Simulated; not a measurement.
# Density of states of VSi₂ by PBE, PBEsol and LDA

VSi₂, hexagonal, space group P6₂22 (No. 180), with a = 4.535 Å and c = 6.319 Å. The same cell was run with PBE, PBEsol and LDA. Each set counts from its own Fermi level. Curves are smoothed (Gaussian, σ = 0.1 eV).

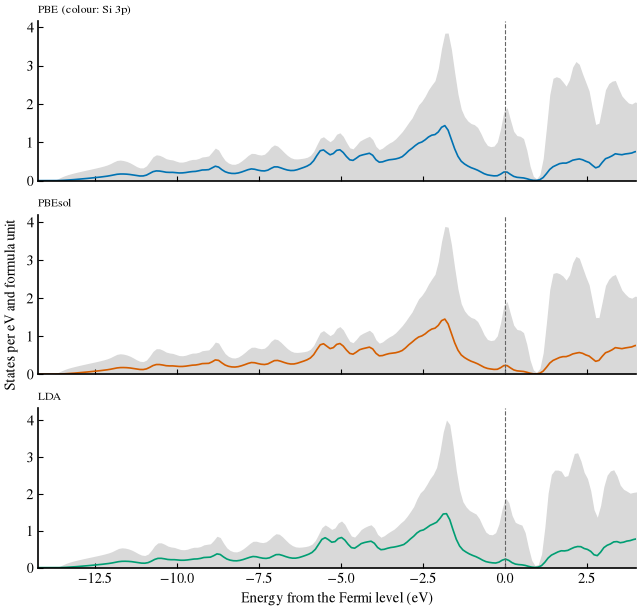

Means are taken over the group of filled bands that holds most of a shell.

| level | states at the Fermi level (per eV and formula unit) | mean energy of filled Si 3p (eV) | mean energy of filled V 3d (eV) |
| --- | --- | --- | --- |
| PBE | 2.1 | −4.78 | −2.35 |
| PBEsol | 2.2 | −4.77 | −2.35 |
| LDA | 2.2 | −4.73 | −2.38 |

The mean energies in the table differ by less than 0.1 eV.

Whether VSi₂ takes this structure at room conditions isn't tested here.

Values given without a source come from calculations.

Wall times of the underlying runs (SCF, bands and DOS, VSi2, 9 atoms, k-mesh 12×12×6, cutoff 420 eV, dense mesh 18×18×10), all on 2 threads of Arm Neoverse V2, shared host:

| level | wall time |
| --- | --- |
| PBE, spin-polarised | 4.2 min |
| PBEsol, spin-polarised | 4.5 min |
| LDA, spin-polarised | 3.8 min |
